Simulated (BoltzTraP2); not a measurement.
# AlGaP₂: Seebeck coefficient across the gap

AlGaP₂, tetragonal, space group P4̄m2 (No. 115); a = 3.859 Å and c = 5.452 Å. Bands from the unnamed code with PBEsol, interpolated and summed by BoltzTraP2 with a constant relaxation time.

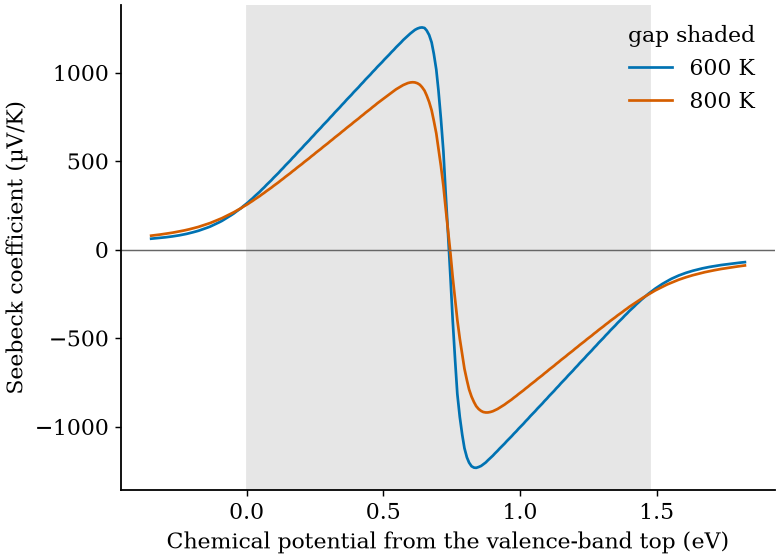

At 600 K S reaches 1256 µV/K on the hole side of the gap and −1232 µV/K on the electron side. It passes through zero at 0.74 eV, where the parts of holes and electrons cancel, close to the middle of the gap. The rule of Goldsmid and Sharp, E_g ≈ 2e|S|T at the largest |S|, gives 1.51 eV; the gap of these bands is 1.48 eV. PBEsol tends to make gaps too small, and the peaks with them. The structure is taken as given: this run doesn't tell whether it is the form that the compound takes at room conditions.

Values given without a source come from calculations.

Measured cost of this study's runs, whether or not they are used above (PBEsol, AlGaP2, 4 atoms), all on 2 threads of Intel Xeon Platinum 8581C at 2.30GHz (Emerald Rapids), shared host:

| program | run | k-mesh | cutoff | dense mesh | wall time |
| --- | --- | --- | --- | --- | --- |
| unnamed code | cell relaxation | 8×8×6 | 420 eV | – | 6 s |
| unnamed code | SCF, dense-mesh levels and bands, from a saved state | 8×8×6 | 420 eV | 16×16×12 | 13 s |
| BoltzTraP2 | BoltzTraP2 interpolation and integration | – | – | 16×16×12 | 4.2 s |
